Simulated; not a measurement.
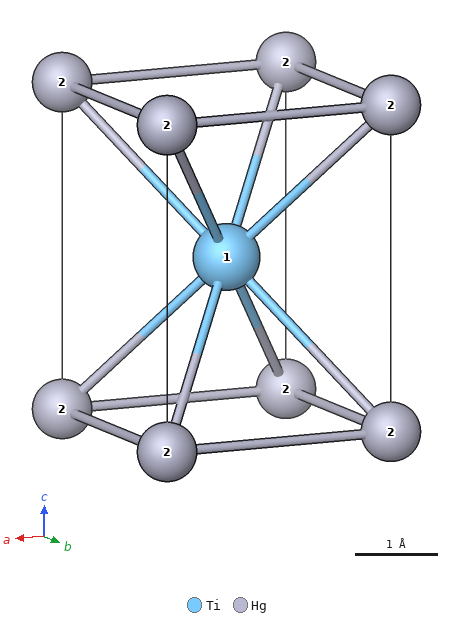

The input geometry (ball-and-stick view of the cell of the calculation, seen at an oblique angle; atoms are numbered from 1 in the order of the input).

Single-point calculation, with input and output: TiHg

System: TiHg (2 atoms in the cell).
Method: DFT, r2SCAN, plane waves, PAW, no spin polarisation.

The structure derives from an entry of the Crystallography Open Database. Figures and captions count atoms from 1; the log counts them from 0 in places.

### Output
```
Warning: output.stress: scf.convergence.dr2_threshold = 1e-8 eV is looser than the 2e-10 eV advised for a printed stress (1e-10 eV for each atom of the cell: 2). What an SCF threshold leaves in a stress goes as its square root, and in the free energy as the threshold itself, and one threshold admits the most on a small cell: of the crystals measured, under no hybrid functional and no lock of the moments, on runs that ended without the residual-converged pass, on stresses that held no estimate of that error, the worst erred by over 100 MPa in a component at 1e-7 eV an atom and by under 5 at 1e-10. Set scf.convergence.dr2_threshold to 2e-10 eV or tighter. The threshold is an SCF's pass mark: one that does not reach it within its budget of iterations ends unconverged, or closes short of it on a stop that the run arms, and scf.convergence.dr2_threshold's page says what that costs each kind of run
Engine: dft, aarch64-unknown-linux-gnu
Pseudopotentials: kind: paw
Pseudopotential: Ti, paw, valence charge 12, recommended cutoff 500 eV (meta_gga), Ti.paw
Pseudopotential: Hg, paw, valence charge 20, recommended cutoff 500 eV (meta_gga), Hg.paw
Functional definition: r2SCAN
  parameter k0 = 0.174
  parameter k1 = 0.065
  parameter a1 = 4.9479
  exchange = r2scan_x(k0 = k0, k1 = k1, a1 = a1)
  correlation = r2scan_c
Crystal: 2 atoms, lattice volume = 36.917 Å³
Basis set: ecut = 500 eV, 959 PW (Γ), exchange–correlation on 96×96×120 points (64 copies of the dense FFT grid, shifted against one another)
Bands: 20, of which v1, the nominal top of the filled ones, is band 16 counted from 1 (15 counted from 0)
Symmetry: 16 space group operations
Space group: P4/mmm (ITA 123), of the structure as read, at distance tolerance 3.3e-5 Å
k-points: 385 of 3888
Non-local potential: Ti, projectors of the file, l = 0: 3, l = 1: 2, l = 2: 3, l = 3: 1
Non-local potential: Hg, projectors of the file, l = 0: 3, l = 1: 2, l = 2: 2, l = 3: 1
PAW form: soft (Blöchl's): semilocal exchange-correlation on the pseudo side does not see the compensation charge
PAW frozen core: Ti, regenerated for the run's functional (the file was generated under x = pbe(κ = 0.804, μ = 0.2195149727645171), c = pbe(β = 0.06672455060314922))
PAW frozen core: Hg, regenerated for the run's functional (the file was generated under x = pbe(κ = 0.804, μ = 0.2195149727645171), c = pbe(β = 0.06672455060314922))
PAW one-centre angular grid: Ti, 590 points (default); XC on 160 Gauss nodes
PAW one-centre angular grid: Hg, 590 points (default); XC on 160 Gauss nodes
Initial density: superposition of atomic densities (neutral atoms: chi_scale 0, normalization atom), corrected by the library's trained network
Initial wavefunctions: pseudopotential atomic-orbital guess
Functional: x = r2scan, c = r2scan; τ floored in thin density (d = 2e-4 eV/Å³)
SCF iter   1: F=—  HF=-16332.321922 eV  |F-HF|=—  |Δ(HF+E_count)|=         —  Δρ=1.88e-2  dr2=1.96e-1  dr2_τ=2.08e-2  ethr=1.77e-3  ⟨swp⟩=4.1  Hψ=29180  notcnv=0
preconditioner: auto → Kerker (q_TF=auto, 2.664 Å⁻¹)  [metal: Δε(μ)=0.002 eV  Ē_g=8.184 eV  σ=0.100 eV  W_gap=0.01  n_scr=14 (ndim 8)  ℏωp=24.4 eV  f_vac=0.000  D(μ)=2.42/eV (n_scr^D=28)]
SCF iter   2: F=—  HF=-16332.315808 eV  |F-HF|=—  |Δ(HF+E_count)|=   6.11e-3  Δρ=5.30e-3  dr2=1.04e-2  dr2_τ=3.01e-3  ethr=6.14e-4  ⟨swp⟩=2.0  Hψ=12452  notcnv=0  defer=3
SCF iter   3: F=—  HF=-16332.316721 eV  |F-HF|=—  |Δ(HF+E_count)|=   9.13e-4  Δρ=3.09e-3  dr2=2.78e-3  dr2_τ=2.49e-4  ethr=3.24e-5  ⟨swp⟩=2.2  Hψ=10203  notcnv=0  defer=3
SCF iter   4: F=—  HF=-16332.317702 eV  |F-HF|=—  |Δ(HF+E_count)|=   9.81e-4  Δρ=7.22e-4  dr2=2.26e-4  dr2_τ=1.28e-5  ethr=8.68e-6  ⟨swp⟩=2.7  Hψ=13191  notcnv=0  defer=3
SCF iter   5: F=—  HF=-16332.317792 eV  |F-HF|=—  |Δ(HF+E_count)|=   8.94e-5  Δρ=2.86e-4  dr2=4.09e-5  dr2_τ=1.02e-6  ethr=7.05e-7  ⟨swp⟩=2.0  Hψ=10606  notcnv=0  defer=3
SCF iter   6: F=—  HF=-16332.317828 eV  |F-HF|=—  |Δ(HF+E_count)|=   3.61e-5  Δρ=8.35e-5  dr2=3.37e-6  dr2_τ=1.04e-7  ethr=1.28e-7  ⟨swp⟩=2.0  Hψ=10792  notcnv=0  defer=3
SCF iter   7: F=—  HF=-16332.317845 eV  |F-HF|=—  |Δ(HF+E_count)|=   1.71e-5  Δρ=4.11e-5  dr2=1.10e-6  dr2_τ=3.93e-8  ethr=1.05e-8  ⟨swp⟩=2.0  Hψ=10832  notcnv=0  defer=3
SCF iter   8: F=—  HF=-16332.317845 eV  |F-HF|=—  |Δ(HF+E_count)|=   2.12e-7  Δρ=7.61e-6  dr2=1.98e-8  dr2_τ=1.45e-9  ethr=3.44e-9  ⟨swp⟩=2.0  Hψ=10592  notcnv=0  defer=3
SCF iter   9: F=-16332.317845 eV  HF=-16332.317845 eV  |F-HF|=1.16e-10  |Δ(HF+E_count)|=   1.32e-8  Δρ=3.25e-6  dr2=3.86e-9  dr2_τ=1.35e-10  ethr=3.13e-11  ⟨swp⟩=4.0  Hψ=24724  notcnv=0
the search or the solves at the SCF's close seem to have found levels that the self-consistency loop had missed (the run counts 2). By its estimate they hold under 1e-12 electrons; where the run keeps them, the occupations were computed again with them
SCF 1 converged in 9 iterations: F = -16332.317845 eV  dr2 = 3.86e-9
  greatest PAW one-centre occupation: 1.002 electrons in one spin orbital (limit 2), on the Hg atom at site 1 (counted from 0), in its partial waves of l = 0
SCF converged after 9 iterations
Free energy (F): -16332.317845 eV
Harris-Foulkes:  -16332.317845 eV  (|F-HF|=1.16e-10)
Internal energy: -16332.305676 eV  (E = F + TS)
E sigma→0 (E₀):  -16332.311760 eV
Entropy (-TS):   -0.012169 eV (-6.085 meV/atom)
Fermi energy:    16.377425 eV
--- Per-component energies (eV) ---
  E_band       = -527.390482
  E_kinetic    = 875.833250
  E_local      = -3152.476862  (includes V_loc(G=0)·N_el)
  E_nonlocal   = 78.765947
  E_hartree    = 1351.405870
  E_xc         = -302.616560
  E_vxc        = -425.178317  (∫ρ·V_xc dr)
  E_paw        = -11025.783492  (= ΣΔE_a)
  E_vpaw       = -636.686763  (= ΣTr[D̂ρ^β])
  E_aug_tail   = 0.000460  (compensation charges beyond the density's cutoff)
  E_vtau       = 29.539991  (kinetic-family band-sum trace: ∫τ·v_τ [+ j·A + Jᵃ·Aᵃ] dr)
  E_ewald      = -4157.031905
  E_core_change = -0.402385  (= ΣΔE_core)
  E_smearing   = -0.012169  (= −TS)
  E_closure    = -0.000000  (closes the sum)
  Σ components = -16332.317845   (vs F -16332.317845, Δ=0.00e0)
--- Forces (eV/Å), atoms counted from 1 ---
  atom   1  Ti     0.00000000     0.00000000     0.00000000
  atom   2  Hg     0.00000000     0.00000000     0.00000000
  max |Σ_I F_I| component: 1.89e-29 eV/Å
--- Stress (GPa, compression-positive) ---
       -1.252229       0.000000       0.000000
        0.000000      -1.252229       0.000000
        0.000000       0.000000      -0.237133
  P = ⅓ Tr σ = -0.9139 GPa (-9.139 kbar)
--- Band table (eV; the first three rows and the last of 385) ---
  k-point 0: bands = ["-101.5261", "-49.3063", "-49.2925", "-49.2925", "-43.1317", "-18.5017", "-18.1008", "-18.1008", "6.5822", "7.3922", "7.8766", "9.0121", "9.0121", "9.4756", "15.8541", "16.1312", "17.5274", "18.4502", "18.4502", "19.1841"]
  k-point 1: bands = ["-101.5260", "-49.3064", "-49.2924", "-49.2924", "-43.1316", "-18.5028", "-18.1008", "-18.1008", "6.6340", "7.3972", "7.9214", "9.0146", "9.0146", "9.4767", "15.8167", "15.8340", "17.4698", "18.3910", "18.3910", "19.1796"]
  k-point 2: bands = ["-101.5260", "-49.3066", "-49.2924", "-49.2924", "-43.1314", "-18.5061", "-18.1009", "-18.1009", "6.7735", "7.4109", "8.0655", "9.0216", "9.0216", "9.4797", "14.9881", "15.7794", "17.3884", "18.2373", "18.2373", "19.1671"]
  k-point 384: bands = ["-101.5232", "-49.3379", "-49.3379", "-49.2987", "-43.0768", "-18.4572", "-18.3346", "-18.3346", "7.5654", "8.1157", "8.1157", "9.3024", "10.2051", "14.3368", "14.6453", "14.6453", "17.6769", "18.1617", "19.6156", "22.2497"]
```

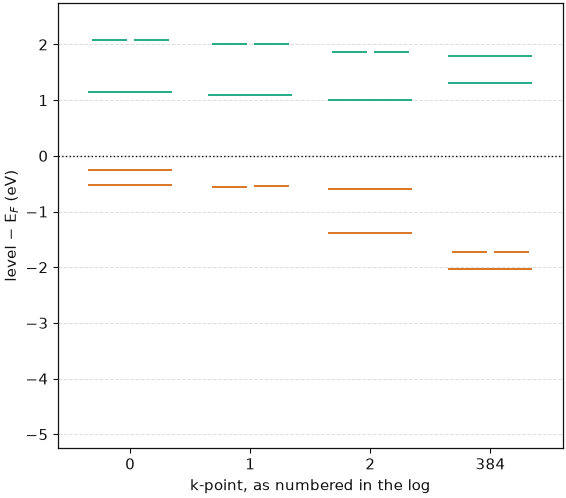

Kohn–Sham levels near the Fermi level (dotted) at the few k-points that the log prints; levels within 0.02 eV of each other stand side by side. The system is metallic on the full mesh.

This output came from the following input.

### Input
```yaml
crystal:
  lattice:
    - [3.0147545433, 0.0, 0.0]
    - [0.0, 3.0147545433, 0.0]
    - [0.0, 0.0, 4.0618509399]
  atoms:
    - { symbol: Ti, position: [0.5, 0.5, 0.5] }
    - { symbol: Hg, position: [0.0, 0.0, 0.0] }
basis:
  ecutwfc: 500
kpoints:
  mp_grid: { grid: [18, 18, 12] }
hamiltonian:
  xc: r2scan
scf:
  occupations: { method: gaussian, width: 0.1 }
  convergence: { dr2_threshold: 1.0e-08 }
output:
  forces: true
  eigenvalues: true
  stress: true
```

Launch command:
```bash
dft run input.yaml --threads 1 --pin off --max-ram 1331MiB --backend cpu --events-out ev --progress --plain --runs-dir out
```

### Summary

```tsv
quantity	value
outcome	converged
space group (tolerance 0.01 Å)	P4/mmm (123)
electrons treated	32
free energy	−16332.3178 eV
Fermi energy	16.377 eV
gap on the k-point mesh	none (metallic)
pressure	−0.91 GPa
largest force (length of the vector)	under 0.001 eV/Å
hardware	1 thread of an Arm (aarch64) CPU, shared host
wall time	73 s
peak memory	0.68 GiB
```

Settings chosen away from the usual ones: kpoints.mp_grid.grid set to [18, 18, 12] (from [14, 14, 10]); scf.convergence.dr2_threshold set to 1e-08. Warnings of the run: the SCF threshold is looser than advised for the printed stress. Spin–orbit coupling is left out, which matters for Hg.
